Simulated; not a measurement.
# Magnetic order in a calculation of FeSbO₄

FeSbO₄ in the orthorhombic space group Cmmm. Collinear spins, PBEsol+U. Red arrows stand for moments up, blue ones for moments down; the arrows' direction in space is only a way to draw them. Other atoms are drawn small. Thin lines mark a cell that repeats in the calculation.

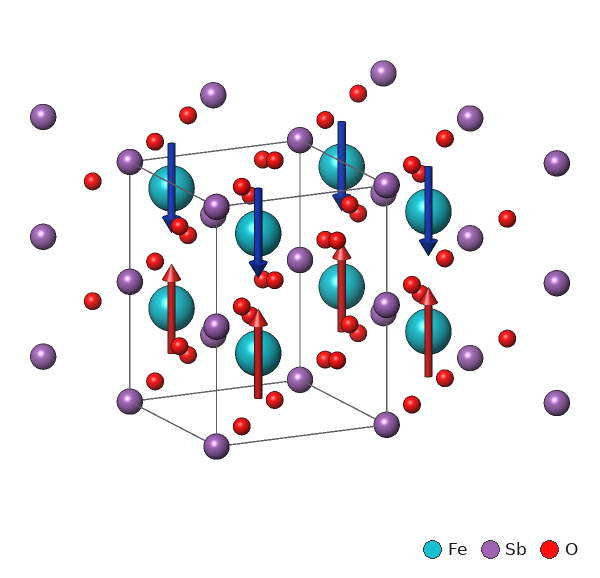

The Fe atoms carry 3.94 μB each, as the program attributes them to the atoms. Counted once each, as many moments point up as down, so the order is antiferromagnetic; the picture shows some atoms more than once. Seen from any one Fe atom, both Fe at 3.08 Å are antiparallel; all four Fe at 4.66 Å are parallel; all eight Fe at 5.58 Å are antiparallel. Whether this order is the lowest in energy takes runs of other orders to tell.

Measured cost: 21 s on 4 threads of Arm Neoverse V1, shared host (SCF, PBEsol+U, spin-polarised, FeSbO4, 12 atoms, k-mesh 6×6×4, cutoff 420 eV).
